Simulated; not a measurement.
Run report: IF7, geometry relaxation (part 1 of 3)

System: IF7 (Aea2, 16 atoms in the cell).
Method: DFT, PBE, plane-wave PAW, default files, scalar-relativistic, no spin polarisation.

The structure derives from a Materials Project entry. It belongs to a series of runs on one base structure; here: ions relaxed at fixed cell.

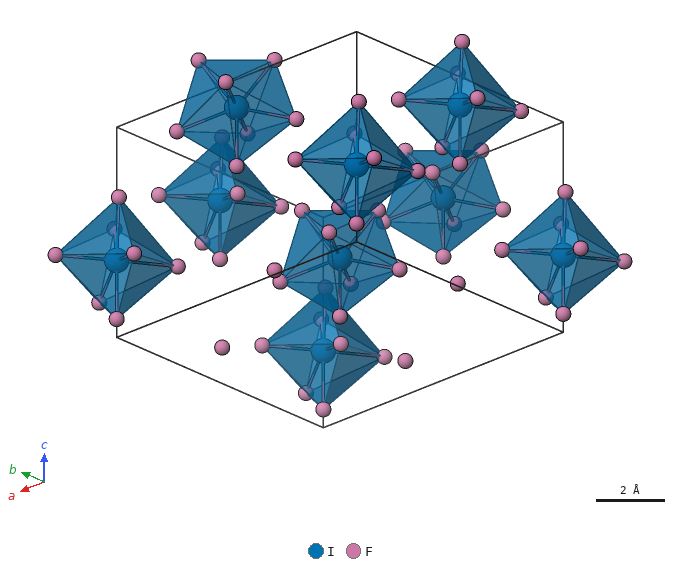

The input geometry (polyhedral view of the cell 2 times as large as that of the calculation, set on its symmetry axes, seen at an oblique angle; polyhedra are completed across the faces of the cell).

**Input file**
```yaml
crystal:
  lattice:
    - [9.787974, 0.0, 0.0]
    - [0.0, 4.418435, 3.413967]
    - [0.0, -4.418435, 3.413967]
  atoms:
    - { symbol: I, position: [0.0, 0.365969, 0.365969] }
    - { symbol: I, position: [0.5, 0.865969, 0.865969] }
    - { symbol: F, position: [0.160605, 0.179925, 0.383925] }
    - { symbol: F, position: [0.583705, 0.177803, 0.004523] }
    - { symbol: F, position: [0.916295, 0.677803, 0.504523] }
    - { symbol: F, position: [0.604599, 0.690265, 0.038565] }
    - { symbol: F, position: [0.395401, 0.038565, 0.690265] }
    - { symbol: F, position: [0.104599, 0.538565, 0.190265] }
    - { symbol: F, position: [0.895401, 0.190265, 0.538565] }
    - { symbol: F, position: [0.660605, 0.883925, 0.679925] }
    - { symbol: F, position: [0.0, 0.087224, 0.087224] }
    - { symbol: F, position: [0.083705, 0.504523, 0.677803] }
    - { symbol: F, position: [0.5, 0.587224, 0.587224] }
    - { symbol: F, position: [0.339395, 0.679925, 0.883925] }
    - { symbol: F, position: [0.839395, 0.383925, 0.179925] }
    - { symbol: F, position: [0.416295, 0.004523, 0.177803] }
kpoints:
  mp_grid: { grid: [3, 5, 5] }
scf:
  occupations: { method: fermi_dirac, width: 0.01 }
hamiltonian:
  xc: pbe
  pseudopotentials: { kind: paw }
output:
  forces: true
  stress: true
  populations: true
  efg: { quadrupole_moments_barn: { I: -0.68822 }, contact_densities: true }
  write_density: true
  write_potential: true
  elf: true
  volumetric_format: npy
relax:
  f_tol: 0.02
  max_steps: 60
```

Launched with:
```bash
dft run input.yaml --threads 4 --pin off --max-ram 8192MiB --backend cpu --events-out ev --progress --plain --runs-dir out
```

**Log**
```
Warning: output.stress: scf.convergence.dr2_threshold = 1e-7 eV (the SCF's general default) is looser than the 1.6e-9 eV advised for a printed stress (1e-10 eV for each atom of the cell: 16). What an SCF threshold leaves in a stress goes as its square root, and in the free energy as the threshold itself, and one threshold admits the most on a small cell: of the crystals measured, under no hybrid functional and no lock of the moments, on runs that ended without the residual-converged pass, on stresses that held no estimate of that error, the worst erred by over 100 MPa in a component at 1e-7 eV an atom and by under 5 at 1e-10. Every solve of this run answers to scf.convergence.dr2_threshold, and the tensor of one is reported: a single SCF on the reported geometry and on this run's grids (its basis.xc_grid and basis.ecutrho_ratio typed), with scf.convergence.dr2_threshold at 1.6e-9 eV or tighter, prints it and tightens no other solve. Else set scf.convergence.dr2_threshold to 1.6e-9 eV or tighter. The threshold is an SCF's pass mark: one that does not reach it within its budget of iterations ends unconverged, or closes short of it on a stop that the run arms, and scf.convergence.dr2_threshold's page says what that costs each kind of run
I: output.efg is read without spin–orbit coupling, which moves field gradients at and beside such atoms by some per cent and up to a factor of two; PAW files take it under magnetization.noncollinear and magnetization.spin_orbit
Engine: dft, aarch64-unknown-linux-gnu
Pseudopotentials: kind: paw
Pseudopotential: I, paw, valence charge 17, recommended cutoff 420 eV (normal), I.paw
Pseudopotential: F, paw, valence charge 7, recommended cutoff 420 eV (normal), F.paw
Functional definition: PBE
  parameter kappa = 0.804
  parameter beta = 0.06672455060314922
  exchange = pbe_x(kappa = kappa, mu = beta*pi^2/3)
  correlation = pbe_c(beta = beta)
Crystal: 16 atoms, lattice volume = 295.291 Å³
Basis set: ecut = 420 eV, 5781 PW (Γ), exchange–correlation on 144×80×80 points (8 copies of the dense FFT grid, shifted against one another)
Bands: 82, of which v1, the nominal top of the filled ones, is band 66 counted from 1 (65 counted from 0)
Symmetry: 4 space group operations
Space group: Aea2 (ITA 41), of the structure as read, at distance tolerance 6.7e-5 Å
k-points: 18 of 75 (time reversal used)
Non-local potential: I, projectors of the file, l = 0: 2, l = 1: 2, l = 2: 2, l = 3: 2
Non-local potential: F, projectors of the file, l = 0: 2, l = 1: 2, l = 2: 1
PAW form: soft (Blöchl's): semilocal exchange-correlation on the pseudo side does not see the compensation charge
PAW one-centre angular grid: I, 590 points (default); XC on 64 Gauss nodes
PAW one-centre angular grid: F, 110 points (default); XC on 64 Gauss nodes
Initial density: superposition of atomic densities (neutral atoms: chi_scale 0, normalization atom), corrected by the library's trained network
Initial wavefunctions: pseudopotential atomic-orbital guess
Functional: x = pbe(κ = 0.804, μ = 0.2195149727645171), c = pbe(β = 0.06672455060314922)
SCF iter   1: F=—  HF=-26324.842536 eV  |F-HF|=—  |Δ(HF+E_count)|=         —  Δρ=8.58e-3  dr2=2.07e-1  ethr=1.77e-3  ⟨swp⟩=6.2  Hψ=6875  notcnv=0  defer=72
preconditioner: auto → Resta (q_TF=auto, 2.386 Å⁻¹)  ε∞=2.8  [insulator: Δε(μ)=1.673 eV  Ē_g=16.932 eV  σ=0.010 eV  W_gap=1.00  n_scr=62 (ndim 8)  ℏωp=22.9 eV  f_vac=0.413  D(μ)=0.00/eV (n_scr^D=0)  ε∞_Penn≈2.8]
SCF iter   2: F=—  HF=-26324.799561 eV  |F-HF|=—  |Δ(HF+E_count)|=   4.30e-2  Δρ=5.44e-3  dr2=4.55e-2  ethr=1.57e-4  ⟨swp⟩=3.0  Hψ=2614  notcnv=0  defer=141
SCF iter   3: F=—  HF=-26324.790372 eV  |F-HF|=—  |Δ(HF+E_count)|=   9.19e-3  Δρ=1.90e-3  dr2=9.44e-3  ethr=3.44e-5  ⟨swp⟩=2.1  Hψ=2487  notcnv=0  defer=141
SCF iter   4: F=—  HF=-26324.788647 eV  |F-HF|=—  |Δ(HF+E_count)|=   1.73e-3  Δρ=8.30e-4  dr2=1.98e-3  ethr=7.16e-6  ⟨swp⟩=2.8  Hψ=2045  notcnv=0  defer=141
SCF iter   5: F=—  HF=-26324.788175 eV  |F-HF|=—  |Δ(HF+E_count)|=   4.71e-4  Δρ=2.51e-4  dr2=1.60e-4  ethr=1.50e-6  ⟨swp⟩=2.1  Hψ=2238  notcnv=0  defer=141
SCF iter   6: F=-26324.788118 eV  HF=-26324.788125 eV  |F-HF|=6.83e-6  |Δ(HF+E_count)|=   5.07e-5  Δρ=4.53e-5  dr2=8.35e-6  ethr=7.58e-9  ⟨swp⟩=8.1  Hψ=11580  notcnv=0
SCF 1 converged in 6 iterations: F = -26324.788118 eV  dr2 = 8.35e-6
  greatest PAW one-centre occupation: 0.999 electrons in one spin orbital (limit 2), on the I atom at site 1 (counted from 0), in its partial waves of l = 2
relax step   1: F+E_penalty+E_count = -26324.78811792 eV  Δ(F+E_penalty+E_count) = +0.000e0 eV  max|allowed force component| = 8.931e-2 eV/Å  Δτ_max = 0.0000 Å  (6 SCF iters, dr2 threshold 1.00e-5 eV, accepted)
Initial density: handed on by an earlier stage of this run
Initial wavefunctions: those handed on with the density
iter 1 solved again at ethr=4.08e-6 eV; its pass at ethr=3.10e-3 eV (dr2=5.38e-3 eV) is discarded
SCF iter   1: F=—  HF=-26324.793433 eV  |F-HF|=—  |Δ(HF+E_count)|=         —  Δρ=3.86e-3  dr2=5.52e-3  ethr=4.08e-6  ⟨swp⟩=2.8  Hψ=5012  notcnv=0  defer=141
preconditioner: auto → Resta (q_TF=auto, 2.386 Å⁻¹)  ε∞=2.8  [insulator: Δε(μ)=1.603 eV  Ē_g=16.893 eV  σ=0.010 eV  W_gap=1.00  n_scr=62 (ndim 8)  ℏωp=22.9 eV  f_vac=0.413  D(μ)=0.00/eV (n_scr^D=0)  ε∞_Penn≈2.8]
SCF iter   2: F=—  HF=-26324.794333 eV  |F-HF|=—  |Δ(HF+E_count)|=   9.00e-4  Δρ=1.92e-3  dr2=1.44e-3  ethr=4.08e-6  ⟨swp⟩=2.0  Hψ=1437  notcnv=0  defer=141
SCF iter   3: F=—  HF=-26324.794779 eV  |F-HF|=—  |Δ(HF+E_count)|=   4.46e-4  Δρ=2.73e-4  dr2=1.31e-4  ethr=1.09e-6  ⟨swp⟩=3.0  Hψ=2307  notcnv=0  defer=141
SCF iter   4: F=—  HF=-26324.794808 eV  |F-HF|=—  |Δ(HF+E_count)|=   2.93e-5  Δρ=7.07e-5  dr2=9.31e-6  ethr=9.91e-8  ⟨swp⟩=2.0  Hψ=2161  notcnv=0  defer=141
SCF iter   5: F=—  HF=-26324.794808 eV  |F-HF|=—  |Δ(HF+E_count)|=   2.65e-7  Δρ=3.30e-5  dr2=2.09e-6  ethr=7.05e-9  ⟨swp⟩=2.0  Hψ=2300  notcnv=0  defer=141
SCF iter   6: F=-26324.794808 eV  HF=-26324.794808 eV  |F-HF|=1.07e-7  |Δ(HF+E_count)|=   5.43e-8  Δρ=1.13e-5  dr2=1.92e-7  ethr=3.78e-10  ⟨swp⟩=9.0  Hψ=9701  notcnv=0
SCF 2 converged in 6 iterations: F = -26324.794808 eV  dr2 = 1.92e-7
[... from here on the iterations of each SCF are left out, up to the last one ...]
relax step   2: F+E_penalty+E_count = -26324.79480812 eV  Δ(F+E_penalty+E_count) = -6.690e-3 eV  max|allowed force component| = 4.988e-2 eV/Å  Δτ_max = 0.0240 Å  (6 SCF iters, dr2 threshold 4.98e-7 eV, accepted)
preconditioner: auto → Resta (q_TF=auto, 2.386 Å⁻¹)  ε∞=2.9  [insulator: Δε(μ)=1.520 eV  Ē_g=16.757 eV  σ=0.010 eV  W_gap=1.00  n_scr=62 (ndim 8)  ℏωp=22.9 eV  f_vac=0.409  D(μ)=0.00/eV (n_scr^D=0)  ε∞_Penn≈2.9]
SCF 3 converged in 10 iterations: F = -26324.815175 eV  dr2 = 1.39e-8
relax step   3: F+E_penalty+E_count = -26324.81517463 eV  Δ(F+E_penalty+E_count) = -2.037e-2 eV  max|allowed force component| = 2.584e-1 eV/Å  Δτ_max = 0.1984 Å  (10 SCF iters, accepted)
preconditioner: auto → Resta (q_TF=auto, 2.386 Å⁻¹)  ε∞=2.8  [insulator: Δε(μ)=1.689 eV  Ē_g=16.943 eV  σ=0.010 eV  W_gap=1.00  n_scr=62 (ndim 8)  ℏωp=22.9 eV  f_vac=0.416  D(μ)=0.00/eV (n_scr^D=0)  ε∞_Penn≈2.8]
SCF 4 converged in 7 iterations: F = -26324.844019 eV  dr2 = 8.70e-6
relax step   4: F+E_penalty+E_count = -26324.84401870 eV  Δ(F+E_penalty+E_count) = -2.884e-2 eV  max|allowed force component| = 3.937e-1 eV/Å  Δτ_max = 0.2000 Å  (7 SCF iters, dr2 threshold 2.08e-5 eV, accepted)
preconditioner: auto → Resta (q_TF=auto, 2.386 Å⁻¹)  ε∞=2.8  [insulator: Δε(μ)=1.608 eV  Ē_g=16.885 eV  σ=0.010 eV  W_gap=1.00  n_scr=62 (ndim 8)  ℏωp=22.9 eV  f_vac=0.415  D(μ)=0.00/eV (n_scr^D=0)  ε∞_Penn≈2.8]
SCF 5 converged in 6 iterations: F = -26324.862253 eV  dr2 = 4.52e-6
relax step   5: F+E_penalty+E_count = -26324.86225292 eV  Δ(F+E_penalty+E_count) = -1.823e-2 eV  max|allowed force component| = 6.583e-2 eV/Å  Δτ_max = 0.0906 Å  (6 SCF iters, dr2 threshold 1.00e-4 eV, accepted)
preconditioner: auto → Resta (q_TF=auto, 2.386 Å⁻¹)  ε∞=2.8  [insulator: Δε(μ)=1.627 eV  Ē_g=16.887 eV  σ=0.010 eV  W_gap=1.00  n_scr=62 (ndim 8)  ℏωp=22.9 eV  f_vac=0.417  D(μ)=0.00/eV (n_scr^D=0)  ε∞_Penn≈2.8]
SCF 6 converged in 8 iterations: F = -26324.867953 eV  dr2 = 5.09e-8
relax step   6: F+E_penalty+E_count = -26324.86795335 eV  Δ(F+E_penalty+E_count) = -5.700e-3 eV  max|allowed force component| = 3.590e-2 eV/Å  Δτ_max = 0.0773 Å  (8 SCF iters, accepted)
preconditioner: auto → Resta (q_TF=auto, 2.386 Å⁻¹)  ε∞=2.8  [insulator: Δε(μ)=1.663 eV  Ē_g=16.845 eV  σ=0.010 eV  W_gap=1.00  n_scr=62 (ndim 8)  ℏωp=22.9 eV  f_vac=0.417  D(μ)=0.00/eV (n_scr^D=0)  ε∞_Penn≈2.8]
SCF 7 converged in 9 iterations: F = -26324.862669 eV  dr2 = 1.62e-8
relax step   7: F+E_penalty+E_count = -26324.86266868 eV  Δ(F+E_penalty+E_count) = +5.285e-3 eV  max|allowed force component| = 1.198e-1 eV/Å  Δτ_max = 0.1395 Å  (9 SCF iters, rejected (line search))
preconditioner: auto → Resta (q_TF=auto, 2.386 Å⁻¹)  ε∞=2.8  [insulator: Δε(μ)=1.664 eV  Ē_g=16.893 eV  σ=0.010 eV  W_gap=1.00  n_scr=62 (ndim 8)  ℏωp=22.9 eV  f_vac=0.417  D(μ)=0.00/eV (n_scr^D=0)  ε∞_Penn≈2.8]
SCF 8 converged in 8 iterations: F = -26324.869257 eV  dr2 = 6.98e-8
relax step   8: F+E_penalty+E_count = -26324.86925656 eV  Δ(F+E_penalty+E_count) = -1.303e-3 eV  max|allowed force component| = 2.369e-2 eV/Å  Δτ_max = 0.0402 Å  (8 SCF iters, accepted)
preconditioner: auto → Resta (q_TF=auto, 2.386 Å⁻¹)  ε∞=2.8  [insulator: Δε(μ)=1.666 eV  Ē_g=16.863 eV  σ=0.010 eV  W_gap=1.00  n_scr=62 (ndim 8)  ℏωp=22.9 eV  f_vac=0.417  D(μ)=0.00/eV (n_scr^D=0)  ε∞_Penn≈2.8]
SCF 9 converged in 8 iterations: F = -26324.868993 eV  dr2 = 4.21e-8
relax step   9: F+E_penalty+E_count = -26324.86899340 eV  Δ(F+E_penalty+E_count) = +2.632e-4 eV  max|allowed force component| = 6.356e-2 eV/Å  Δτ_max = 0.0984 Å  (8 SCF iters, rejected (line search))
preconditioner: auto → Resta (q_TF=auto, 2.386 Å⁻¹)  ε∞=2.8  [insulator: Δε(μ)=1.655 eV  Ē_g=16.875 eV  σ=0.010 eV  W_gap=1.00  n_scr=62 (ndim 8)  ℏωp=22.9 eV  f_vac=0.417  D(μ)=0.00/eV (n_scr^D=0)  ε∞_Penn≈2.8]
SCF 10 converged in 8 iterations: F = -26324.870191 eV  dr2 = 1.38e-8
relax step  10: F+E_penalty+E_count = -26324.87019137 eV  Δ(F+E_penalty+E_count) = -9.348e-4 eV  max|allowed force component| = 3.020e-2 eV/Å  Δτ_max = 0.0480 Å  (8 SCF iters, accepted)
preconditioner: auto → Resta (q_TF=auto, 2.386 Å⁻¹)  ε∞=2.8  [insulator: Δε(μ)=1.658 eV  Ē_g=16.874 eV  σ=0.010 eV  W_gap=1.00  n_scr=62 (ndim 8)  ℏωp=22.9 eV  f_vac=0.417  D(μ)=0.00/eV (n_scr^D=0)  ε∞_Penn≈2.8]
SCF 11 converged in 7 iterations: F = -26324.870269 eV  dr2 = 3.78e-8
relax step  11: F+E_penalty+E_count = -26324.87026940 eV  Δ(F+E_penalty+E_count) = -7.803e-5 eV  max|allowed force component| = 2.556e-2 eV/Å  Δτ_max = 0.0247 Å  (7 SCF iters, accepted)
preconditioner: auto → Resta (q_TF=auto, 2.386 Å⁻¹)  ε∞=2.8  [insulator: Δε(μ)=1.669 eV  Ē_g=16.882 eV  σ=0.010 eV  W_gap=1.00  n_scr=62 (ndim 8)  ℏωp=22.9 eV  f_vac=0.417  D(μ)=0.00/eV (n_scr^D=0)  ε∞_Penn≈2.8]
SCF 12 converged in 5 iterations: F = -26324.870606 eV  dr2 = 1.33e-7
relax step  12: F+E_penalty+E_count = -26324.87060629 eV  Δ(F+E_penalty+E_count) = -3.369e-4 eV  max|allowed force component| = 4.942e-4 eV/Å  Δτ_max = 0.0034 Å  (5 SCF iters, dr2 threshold 4.68e-7 eV, accepted)
iter 1 solved again at ethr=1.05e-10 eV; its pass at ethr=3.10e-3 eV (dr2=1.38e-7 eV) is discarded
SCF iter   1: F=—  HF=-26324.870698 eV  |F-HF|=—  |Δ(HF+E_count)|=         —  Δρ=8.63e-6  dr2=1.38e-7  ethr=1.05e-10  ⟨swp⟩=1.0  Hψ=3564  notcnv=0  defer=142
SCF iter   2: F=-26324.870606 eV  HF=-26324.870606 eV  |F-HF|=3.27e-10  |Δ(HF+E_count)|=   9.18e-5  Δρ=4.53e-6  dr2=4.39e-8  ethr=7.58e-11  ⟨swp⟩=6.0  Hψ=9094  notcnv=0
SCF 13 converged in 2 iterations: F = -26324.870606 eV  dr2 = 4.39e-8
relax step  13: F+E_penalty+E_count = -26324.87060633 eV  Δ(F+E_penalty+E_count) = -3.434e-8 eV  max|allowed force component| = 6.259e-4 eV/Å  Δτ_max = 0.0000 Å  (2 SCF iters, accepted)
```

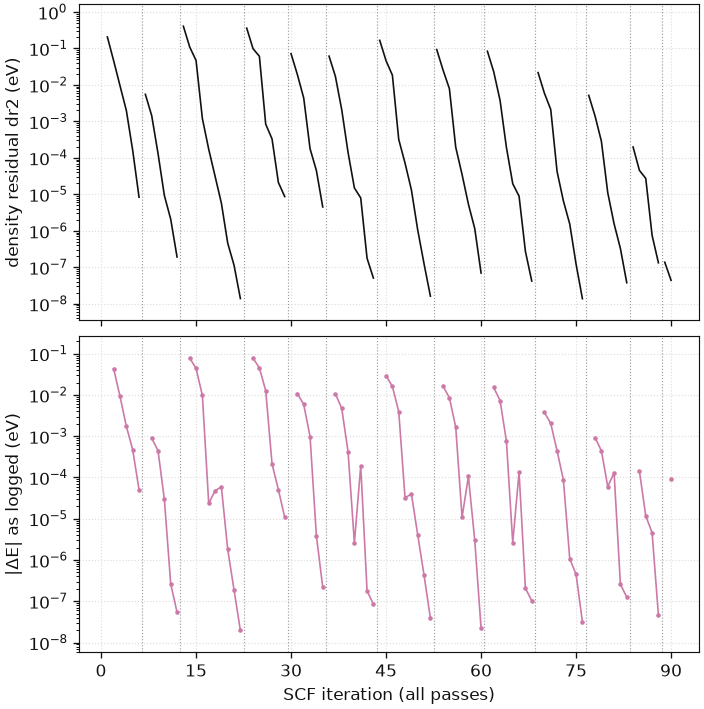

Convergence of the self-consistent field: density residual dr2 and size of the energy change against the SCF iteration. The dotted lines part the SCF passes of the relaxation: geometry steps, rejected trials and re-solves on a re-selected basis. The 13 passes take 2 to 10 iterations each, 90 in all.

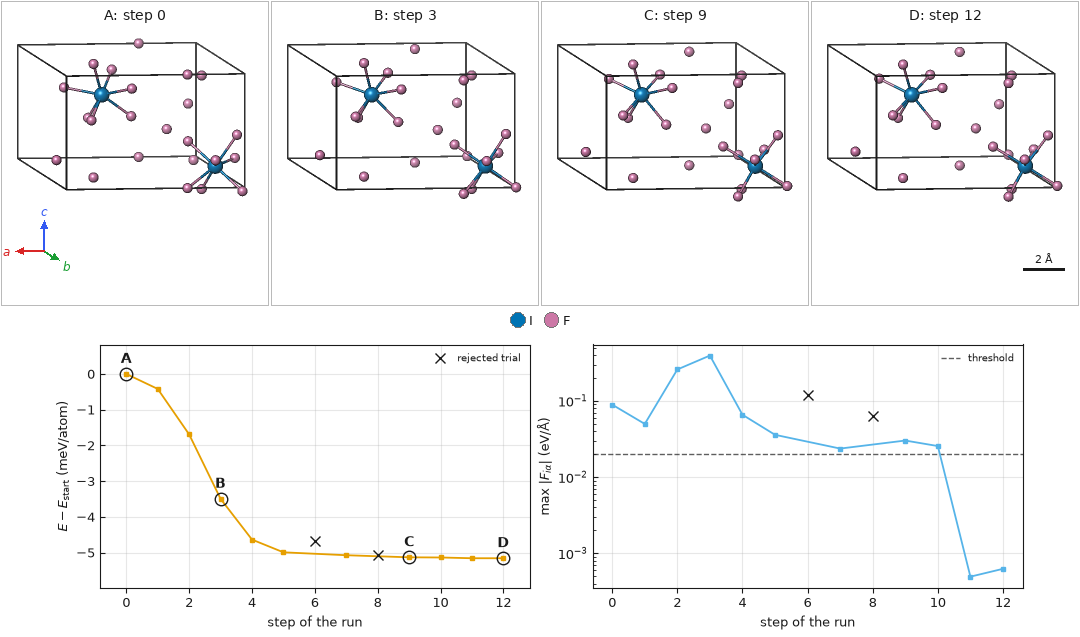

Frames of the relaxation (ball-and-stick view of the cell of the calculation (origin shifted), with bonded neighbours outside it, seen at an oblique angle) above the curves, on which the letters mark them (the first geometry is step 0 here and step 1 in the log).

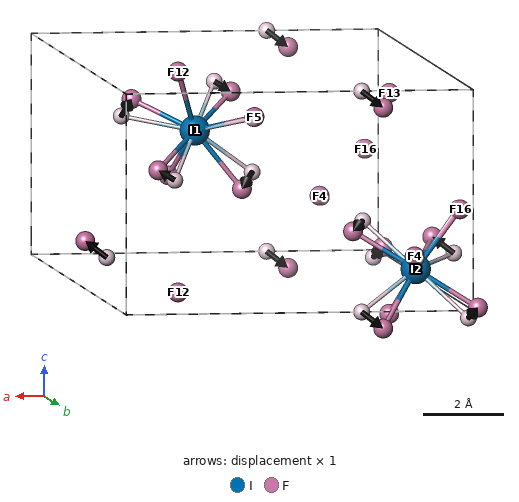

Start (faint) and end (solid) with the displacements as black arrows, at true length (ball-and-stick view of the cell of the calculation (origin shifted), with bonded neighbours outside it, seen at an oblique angle). The largest moves, 0.69 Å, are those of F3, F10, F14 and F15. I stays in place. The lattice vectors keep their values. The space group stays Aea2 (No. 41). After 12 geometry steps the energy has fallen by 5.2 meV per atom. Largest force component: 0.089 eV/Å at the start, 0.00063 eV/Å at the end. The line search rejected the trial steps at points 6, 8 (counted from 0) and went back. (Atoms are counted from 1 in the order of the input.)

Time and hardware: the run behind this (16 atoms in its input) took 4.7 min (wall time) on 4 threads of Arm Neoverse N1, with a peak memory of 1.1 GiB. The host was shared with other jobs. The program was a development build.
